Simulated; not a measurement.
**Run report: EuZnSi, single-point calculation (part 1 of 2)**

- system: EuZnSi (18 atoms in the cell)
- method: DFT r2SCAN, scalar-relativistic, plane waves, PAW, spin-polarised

The structure derives from an entry of the Crystallography Open Database. It belongs to a series of runs on one base structure; here: all 6 sites taken by Eu. Figures and captions count atoms from 1; the log counts them from 0 in places.

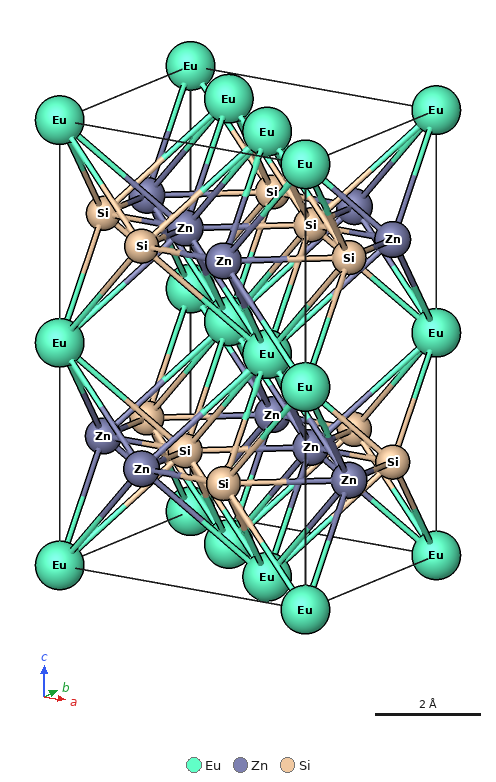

The input geometry (ball-and-stick view of the cell of the calculation, seen slightly off an axis). An atom can appear more than once, as a periodic image. Near neighbours in the periodic cell (some may lie outside the picture): Eu has 6 Si at 3.24 Å and 6 Zn at 3.24 Å; Zn has 6 Eu at 3.24 Å and 3 Si at 2.43 Å; Si has 6 Eu at 3.24 Å and 3 Zn at 2.43 Å.

Input:
```yaml
crystal:
  lattice:
    - [6.3172905693, -3.6472894164, 0.0]
    - [4.9e-09, 7.2945788243, 0.0]
    - [0.0, 0.0, 8.5933392163]
  atoms:
    - { symbol: Eu, position: [0.0, 0.0, 0.0], spin: 7.47 }
    - { symbol: Eu, position: [0.6666666667, 0.3333333333, 0.0], spin: 7.47 }
    - { symbol: Eu, position: [0.3333333333, 0.6666666667, 0.0], spin: 7.47 }
    - { symbol: Eu, position: [0.0, 0.0, 0.5], spin: 7.47 }
    - { symbol: Eu, position: [0.6666666667, 0.3333333333, 0.5], spin: 7.47 }
    - { symbol: Eu, position: [0.3333333333, 0.6666666667, 0.5], spin: 7.47 }
    - { symbol: Zn, position: [0.0, 0.3333333333, 0.25] }
    - { symbol: Zn, position: [0.6666666667, 0.6666666667, 0.25] }
    - { symbol: Zn, position: [0.3333333333, 0.0, 0.25] }
    - { symbol: Zn, position: [0.3333333333, 0.3333333333, 0.75] }
    - { symbol: Zn, position: [0.0, 0.6666666667, 0.75] }
    - { symbol: Zn, position: [0.6666666667, 1.0, 0.75] }
    - { symbol: Si, position: [0.0, 0.3333333333, 0.75] }
    - { symbol: Si, position: [0.6666666667, 0.6666666667, 0.75] }
    - { symbol: Si, position: [0.3333333333, 0.0, 0.75] }
    - { symbol: Si, position: [0.3333333333, 0.3333333333, 0.25] }
    - { symbol: Si, position: [0.0, 0.6666666667, 0.25] }
    - { symbol: Si, position: [0.6666666667, 1.0, 0.25] }
basis:
  ecutwfc: 500
kpoints:
  mp_grid: { grid: [6, 6, 4] }
hamiltonian:
  xc: r2scan
scf:
  occupations: { method: gaussian, width: 0.05 }
  lower_state_search: "off"
output:
  forces: true
  stress: true
  eigenvalues: true
  populations: true
magnetization:
  spin_polarized: true
```

Run on 8 threads of Intel Xeon @ 2.90GHz (Ice Lake), 32 GiB of memory available, shared host.

Run as:
```bash
dft run input.yaml --threads 8 --pin off --max-ram 14336MiB --backend cpu --events-out ev --progress --plain --runs-dir out
```

The program's output:
```
Eu: projections on atomic orbitals take those of the free atom [Kr 4d10] 4f7 5s2 5p6 5d0 6s2, of charge +0.00 (hamiltonian.pseudopotentials.projection_atoms); the dataset's partial waves leave at most 1.0e-3 of an orbital's norm unspanned inside its sphere
Engine: dft, x86_64-unknown-linux-gnu
Pseudopotentials: kind: paw
Pseudopotential: Eu, paw, valence charge 17, recommended cutoff 500 eV (meta_gga), Eu.paw
Pseudopotential: Zn, paw, valence charge 12, recommended cutoff 500 eV (meta_gga), Zn.paw
Pseudopotential: Si, paw, valence charge 4, recommended cutoff 500 eV (meta_gga), Si.paw
Functional definition: r2SCAN
  parameter k0 = 0.174
  parameter k1 = 0.065
  parameter a1 = 4.9479
  exchange = r2scan_x(k0 = k0, k1 = k1, a1 = a1)
  correlation = r2scan_c
Crystal: 18 atoms, lattice volume = 395.998 Å³
Basis set: ecut = 500 eV, 10045 PW (Γ), exchange–correlation on 216×216×256 points (64 copies of the dense FFT grid, shifted against one another)
Bands: 146, of which v1, the nominal top of the filled ones, is band 99 counted from 1 (98 counted from 0)
Symmetry: 72 space group operations
Space group: P63/mmc (ITA 194), of the structure as read, at distance tolerance 7.3e-5 Å
Magnetic group: BNS 194.263 (UNI 1493), of the structure as read, at distance tolerance 7.3e-5 Å
k-points: 21 of 144
Non-local potential: Eu, projectors of the file, l = 0: 3, l = 1: 2, l = 2: 2, l = 3: 3
Non-local potential: Zn, projectors of the file, l = 0: 2, l = 1: 2, l = 2: 3, l = 3: 1
Non-local potential: Si, projectors of the file, l = 0: 2, l = 1: 2, l = 2: 2
PAW form: soft (Blöchl's): semilocal exchange-correlation on the pseudo side does not see the compensation charge
PAW frozen core: Eu, regenerated for the run's functional (the file was generated under x = pbe(κ = 0.804, μ = 0.2195149727645171), c = pbe(β = 0.06672455060314922))
PAW frozen core: Zn, regenerated for the run's functional (the file was generated under x = pbe(κ = 0.804, μ = 0.2195149727645171), c = pbe(β = 0.06672455060314922))
PAW frozen core: Si, regenerated for the run's functional (the file was generated under x = pbe(κ = 0.804, μ = 0.2195149727645171), c = pbe(β = 0.06672455060314922))
PAW one-centre angular grid: Eu, 2702 points (default); XC on 160 Gauss nodes
PAW one-centre angular grid: Zn, 590 points (default); XC on 261 of its mesh's 2673 points in the sphere
PAW one-centre angular grid: Si, 302 points (default); XC on 160 Gauss nodes
Initial density: superposition of atomic densities (chi_scale 0.1, normalization cell)
Starting moments: Σ|m| = 44.82 μB on 6 of 18 sites
Initial wavefunctions: pseudopotential atomic-orbital guess
Functional: x = r2scan, c = r2scan; τ floored in thin density (d = 2e-4 eV/Å³)
SCF iter   1: F=-76466.160299 eV  HF=-76456.227403 eV  |F-HF|=9.93e0  |Δ(HF+E_count)|=         —  Δρ=2.38e-1 (↑2.38e-1 ↓1.83e-1)  dr2=2.11e1  dr2_τ=2.18e0  dr2_m=1.59e2  M=43.597 μB ∫|m|=45.086 μB  β_m=1.00  ethr=3.10e-3  ⟨swp⟩=6.5  Hψ=25790  notcnv=0  defer=59
preconditioner: auto → Kerker (q_TF=auto, 2.431 Å⁻¹)  [metal: Δε(μ)=0.012 eV  Ē_g=9.977 eV  σ=0.050 eV  W_gap=0.14  n_scr=96 (ndim 8)  ℏωp=25.4 eV  f_vac=0.000  D(μ)=8.94/eV (n_scr^D=58)]
spin=Collinear: Kerker preconditioning applied to the charge; magnetization (m = ρ↑ − ρ↓) channel mixes plain (no charge-response kernel on spin).
SCF iter   2: F=-76475.109656 eV  HF=-76416.405192 eV  |F-HF|=5.87e1  |Δ(HF+E_count)|=    3.98e1  Δρ=3.48e-2 (↑3.48e-2 ↓2.32e-2)  dr2=3.88e0  dr2_τ=3.18e-1  dr2_m=2.44e0  M=42.087 μB ∫|m|=43.773 μB  β_m=1.00  ethr=3.10e-3  ⟨swp⟩=4.0  Hψ=15983  notcnv=0  defer=803  κ⁻¹=1.0e0(r=1)
SCF iter   3: F=-76476.304600 eV  HF=-76435.534039 eV  |F-HF|=4.08e1  |Δ(HF+E_count)|=    1.91e1  Δρ=1.11e-2 (↑1.11e-2 ↓8.65e-3)  dr2=1.79e0  dr2_τ=5.70e-3  dr2_m=4.52e-2  M=42.083 μB ∫|m|=43.635 μB  β_m=1.00  ethr=1.96e-3  ⟨swp⟩=3.7  Hψ=9998  notcnv=0  defer=824  κ⁻¹=1.9e-2(r=2)
SCF iter   4: F=-76473.600554 eV  HF=-76456.610360 eV  |F-HF|=1.70e1  |Δ(HF+E_count)|=    2.11e1  Δρ=3.75e-2 (↑3.75e-2 ↓3.77e-3)  dr2=4.27e0  dr2_τ=2.06e-2  dr2_m=1.42e0  M=41.767 μB ∫|m|=42.890 μB  β_m=0.30  ethr=9.04e-4  ⟨swp⟩=4.6  Hψ=15198  notcnv=0  defer=821  κ⁻¹=4.6e-3(r=3)
SCF iter   5: F=-76477.984618 eV  HF=-76468.605206 eV  |F-HF|=9.38e0  |Δ(HF+E_count)|=    1.20e1  Δρ=1.84e-2 (↑1.84e-2 ↓4.15e-3)  dr2=1.14e0  dr2_τ=2.78e-2  dr2_m=3.02e-1  M=42.054 μB ∫|m|=43.252 μB  β_m=1.00  ethr=9.04e-4  ⟨swp⟩=2.8  Hψ=12114  notcnv=0  defer=788  κ⁻¹=1.1e-4(r=4)
SCF iter   6: F=-76478.832352 eV  HF=-76475.210406 eV  |F-HF|=3.62e0  |Δ(HF+E_count)|=    6.61e0  Δρ=1.97e-2 (↑1.97e-2 ↓4.59e-3)  dr2=1.03e0  dr2_τ=2.70e-2  dr2_m=4.94e-1  M=42.344 μB ∫|m|=43.883 μB  β_m=1.00  ethr=5.76e-4  ⟨swp⟩=4.3  Hψ=12832  notcnv=0  defer=785  κ⁻¹=4.1e-5(r=5)
SCF iter   7: F=-76477.888645 eV  HF=-76477.749742 eV  |F-HF|=1.39e-1  |Δ(HF+E_count)|=    2.54e0  Δρ=2.22e-2 (↑2.22e-2 ↓3.48e-3)  dr2=2.18e0  dr2_τ=5.26e-3  dr2_m=3.59e-1  M=42.353 μB ∫|m|=43.833 μB  β_m=1.00  ethr=5.20e-4  ⟨swp⟩=2.5  Hψ=12361  notcnv=0  defer=812  κ⁻¹=2.2e-5(r=6)
SCF iter   8: F=-76478.072804 eV  HF=-76479.574675 eV  |F-HF|=1.50e0  |Δ(HF+E_count)|=    1.82e0  Δρ=2.15e-2 (↑2.15e-2 ↓3.87e-3)  dr2=2.10e0  dr2_τ=6.98e-3  dr2_m=3.36e-1  M=42.327 μB ∫|m|=43.699 μB  β_m=1.00  ethr=5.20e-4  ⟨swp⟩=3.2  Hψ=11808  notcnv=0  defer=813  κ⁻¹=2.9e-6(r=7)
SCF iter   9: F=-76479.442376 eV  HF=-76480.013309 eV  |F-HF|=5.71e-1  |Δ(HF+E_count)|=   4.39e-1  Δρ=1.25e-2 (↑1.25e-2 ↓3.15e-3)  dr2=7.95e-1  dr2_τ=5.30e-3  dr2_m=1.12e-1  M=42.191 μB ∫|m|=43.510 μB  β_m=1.00  ethr=5.20e-4  ⟨swp⟩=3.9  Hψ=11549  notcnv=0  defer=831  κ⁻¹=1.2e-6(r=8)
SCF iter  10: F=-76479.468036 eV  HF=-76480.245639 eV  |F-HF|=7.78e-1  |Δ(HF+E_count)|=   2.32e-1  Δρ=1.29e-2 (↑1.29e-2 ↓2.38e-3)  dr2=7.60e-1  dr2_τ=2.07e-3  dr2_m=1.23e-1  M=42.200 μB ∫|m|=43.524 μB  β_m=1.20  ethr=4.01e-4  ⟨swp⟩=2.3  Hψ=7695  notcnv=0  defer=836
Mixer restart at iter 10: flushing history
spin-set hold released at iteration 10 (site moments contracting): the magnetisation degrees of freedom join the quasi-Newton model from the next iteration; the mixer history was flushed
SCF iter  11: F=-76479.751576 eV  HF=-76480.044047 eV  |F-HF|=2.92e-1  |Δ(HF+E_count)|=   2.02e-1  Δρ=1.67e-2 (↑1.67e-2 ↓5.95e-3)  dr2=4.08e-1  dr2_τ=8.96e-3  dr2_m=4.65e-1  M=42.073 μB ∫|m|=43.205 μB  β_m=1.20  ethr=3.84e-4  ⟨swp⟩=4.7  Hψ=12472  notcnv=0  defer=834  κ⁻¹=1.0e0(r=1)
SCF iter  12: F=-76480.207901 eV  HF=-76480.213409 eV  |F-HF|=5.51e-3  |Δ(HF+E_count)|=   1.69e-1  Δρ=1.79e-3 (↑1.79e-3 ↓7.50e-4)  dr2=5.70e-3  dr2_τ=3.70e-4  dr2_m=5.25e-3  M=42.092 μB ∫|m|=43.417 μB  β_m=1.20  ethr=2.06e-4  ⟨swp⟩=3.9  Hψ=12109  notcnv=0  defer=813  κ⁻¹=7.7e-3(r=2)
SCF iter  13: F=-76480.215363 eV  HF=-76480.219459 eV  |F-HF|=4.10e-3  |Δ(HF+E_count)|=   6.05e-3  Δρ=2.83e-4 (↑2.67e-4 ↓2.83e-4)  dr2=1.42e-3  dr2_τ=1.07e-5  dr2_m=1.79e-5  M=42.098 μB ∫|m|=43.484 μB  β_m=1.20  ethr=2.88e-6  ⟨swp⟩=2.7  Hψ=11225  notcnv=0  defer=810  κ⁻¹=3.4e-4(r=3)
SCF iter  14: F=-76480.216282 eV  HF=-76480.217666 eV  |F-HF|=1.38e-3  |Δ(HF+E_count)|=   1.79e-3  Δρ=2.49e-4 (↑2.49e-4 ↓1.83e-4)  dr2=6.74e-4  dr2_τ=3.61e-6  dr2_m=9.21e-6  M=42.098 μB ∫|m|=43.499 μB  β_m=1.20  ethr=7.19e-7  ⟨swp⟩=2.0  Hψ=9632  notcnv=0  defer=810  κ⁻¹=2.8e-5(r=4)
SCF iter  15: F=-76480.216433 eV  HF=-76480.216814 eV  |F-HF|=3.81e-4  |Δ(HF+E_count)|=   8.52e-4  Δρ=4.00e-4 (↑4.00e-4 ↓8.78e-5)  dr2=7.28e-4  dr2_τ=4.05e-7  dr2_m=1.35e-4  M=42.098 μB ∫|m|=43.508 μB  β_m=1.20  ethr=3.40e-7  ⟨swp⟩=2.1  Hψ=9722  notcnv=0  defer=810  κ⁻¹=7.3e-6(r=5)
SCF iter  16: F=-76480.216379 eV  HF=-76480.217076 eV  |F-HF|=6.96e-4  |Δ(HF+E_count)|=   2.62e-4  Δρ=3.80e-4 (↑3.80e-4 ↓5.40e-5)  dr2=6.66e-4  dr2_τ=2.58e-7  dr2_m=1.31e-4  M=42.098 μB ∫|m|=43.503 μB  β_m=1.20  ethr=3.40e-7  ⟨swp⟩=1.3  Hψ=5747  notcnv=0  defer=813  κ⁻¹=1.7e-6(r=6)
SCF iter  17: F=-76480.216787 eV  HF=-76480.216841 eV  |F-HF|=5.32e-5  |Δ(HF+E_count)|=   2.35e-4  Δρ=5.87e-5 (↑5.87e-5 ↓3.82e-5)  dr2=3.98e-5  dr2_τ=7.10e-8  dr2_m=4.16e-6  M=42.099 μB ∫|m|=43.500 μB  β_m=1.20  ethr=3.37e-7  ⟨swp⟩=2.7  Hψ=8920  notcnv=0  defer=813  κ⁻¹=2.9e-7(r=7)
SCF iter  18: F=-76480.217094 eV  HF=-76480.217162 eV  |F-HF|=6.84e-5  |Δ(HF+E_count)|=   3.21e-4  Δρ=1.74e-4 (↑1.74e-4 ↓1.82e-5)  dr2=1.12e-4  dr2_τ=6.64e-8  dr2_m=2.40e-5  M=42.101 μB ∫|m|=43.507 μB  β_m=1.20  ethr=2.01e-8  ⟨swp⟩=2.0  Hψ=9921  notcnv=0  defer=814  κ⁻¹=1.4e-7(r=8)
SCF iter  19: F=-76480.217122 eV  HF=-76480.217169 eV  |F-HF|=4.71e-5  |Δ(HF+E_count)|=   6.41e-6  Δρ=1.20e-4 (↑1.20e-4 ↓1.13e-5)  dr2=5.76e-5  dr2_τ=1.31e-8  dr2_m=1.24e-5  M=42.101 μB ∫|m|=43.508 μB  β_m=1.20  ethr=2.01e-8  ⟨swp⟩=2.0  Hψ=8502  notcnv=0  defer=813  κ⁻¹=6.8e-7(r=8)
SCF iter  20: F=-76480.217156 eV  HF=-76480.217157 eV  |F-HF|=6.66e-8  |Δ(HF+E_count)|=   1.21e-5  Δρ=2.11e-5 (↑2.11e-5 ↓4.84e-6)  dr2=2.12e-6  dr2_τ=3.31e-9  dr2_m=4.62e-7  M=42.100 μB ∫|m|=43.504 μB  β_m=1.20  ethr=2.01e-8  ⟨swp⟩=2.0  Hψ=8546  notcnv=0  defer=813  κ⁻¹=1.0e-5(r=8)
SCF iter  21: F=-76480.217158 eV  HF=-76480.217157 eV  |F-HF|=4.70e-7  |Δ(HF+E_count)|=   7.80e-7  Δρ=7.27e-6 (↑7.27e-6 ↓3.46e-6)  dr2=3.32e-7  dr2_τ=1.20e-9  dr2_m=2.49e-8  M=42.100 μB ∫|m|=43.504 μB  β_m=1.20  ethr=1.07e-9  ⟨swp⟩=2.0  Hψ=8280  notcnv=0  defer=813  κ⁻¹=1.7e-5(r=8)
SCF iter  22: F=-76480.217158 eV  HF=-76480.217158 eV  |F-HF|=3.84e-8  |Δ(HF+E_count)|=   6.87e-7  Δρ=1.63e-6 (↑1.42e-6 ↓1.63e-6)  dr2=4.10e-8  dr2_τ=2.98e-10  dr2_m=2.58e-9  M=42.100 μB ∫|m|=43.504 μB  ethr=5.05e-11  ⟨swp⟩=14.1  Hψ=35680  notcnv=0
SCF 1 converged in 22 iterations: F = -76480.217158 eV  dr2 = 4.10e-8
  greatest PAW one-centre occupation: 0.996 electrons in one spin orbital (limit 2), on the Eu atom at site 5 (counted from 0), in its partial waves of l = 0
```

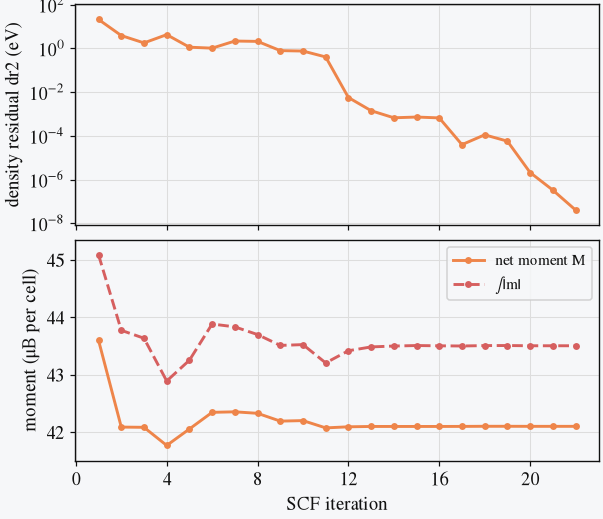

Convergence of the self-consistent field: density residual dr2 and magnetic moment against the SCF iteration. The residual falls unevenly and jumps up by a factor of two or more 3 times on the way down. The net moment goes from 43.6 to 42.1 μB per cell.

```
this state was not tested for a lower state beside it, because the mixer in use, unlike msr1, does not test its closes by its own steps (another_mixer; see scf.mixing.algorithm and scf.lower_state_search)
SCF converged after 22 iterations
Magnetization: 42.1001 μB (120.0501 up, 77.9499 down)
Absolute magnetization: 43.5132 μB (∫|ρ↑−ρ↓|, with the PAW one-centre terms)
Spin contamination: 0.3559 ħ² per cell (⟨S²⟩ above its minimum at these occupations)
Per-site moments (μB) at R_I (Å): [(6.795036134982747, 1.3384123298356359), (6.795036134982749, 1.3384123298356359), (6.795036134982749, 1.3384123298356359), (6.795036134982748, 1.3384123298356356), (6.79503613498275, 1.3384123298356356), (6.795036134982748, 1.3384123298356356), (0.012152334871456286, 1.0030045883411052), (0.012152334871456224, 1.0030045883411052), (0.012152334871456314, 1.0030045883411052), (0.012152334871455842, 1.0030045883411052), (0.012152334871455788, 1.0030045883411052), (0.012152334871455782, 1.0030045883411052), (-0.06964881164904858, 1.0030045883411052), (-0.06964881164904847, 1.0030045883411052), (-0.06964881164904835, 1.0030045883411052), (-0.06964881164904865, 1.0030045883411052), (-0.06964881164904868, 1.0030045883411052), (-0.06964881164904863, 1.0030045883411052)]
Free energy (F): -76480.217158 eV
Harris-Foulkes:  -76480.217158 eV  (|F-HF|=3.84e-8)
Internal energy: -76480.204979 eV  (E = F + TS)
E sigma→0 (E₀):  -76480.211068 eV
Entropy (-TS):   -0.012179 eV (-0.677 meV/atom)
Fermi energy:    10.144823 eV
--- Per-component energies (eV) ---
  E_band       = 173.633858
  E_kinetic    = 3153.023884
  E_local      = -22653.813961  (includes V_loc(G=0)·N_el)
  E_nonlocal   = 6611.123021
  E_hartree    = 9328.815973
  E_xc         = -2097.489035
  E_vxc        = -2000.396186  (∫ρ·V_xc dr)
  E_paw        = -52600.699604  (= ΣΔE_a)
  E_vpaw       = -3704.031925  (= ΣTr[D̂ρ^β])
  E_aug_tail   = -0.000261  (compensation charges beyond the density's cutoff)
  E_vtau       = 110.102686  (kinetic-family band-sum trace: ∫τ·v_τ [+ j·A + Jᵃ·Aᵃ] dr)
  E_ewald      = -18221.295147
  E_core_change = 0.130151  (= ΣΔE_core)
  E_smearing   = -0.012179  (= −TS)
  E_closure    = -0.000000  (closes the sum)
  Σ components = -76480.217158   (vs F -76480.217158, Δ=0.00e0)
```

Run time: the r2SCAN single point behind this (18 atoms in its input) took 68 s (wall time) on 8 threads of Intel Xeon Platinum 8375C (Ice Lake). The machine was shared, so the time is rough. The program was a development build.
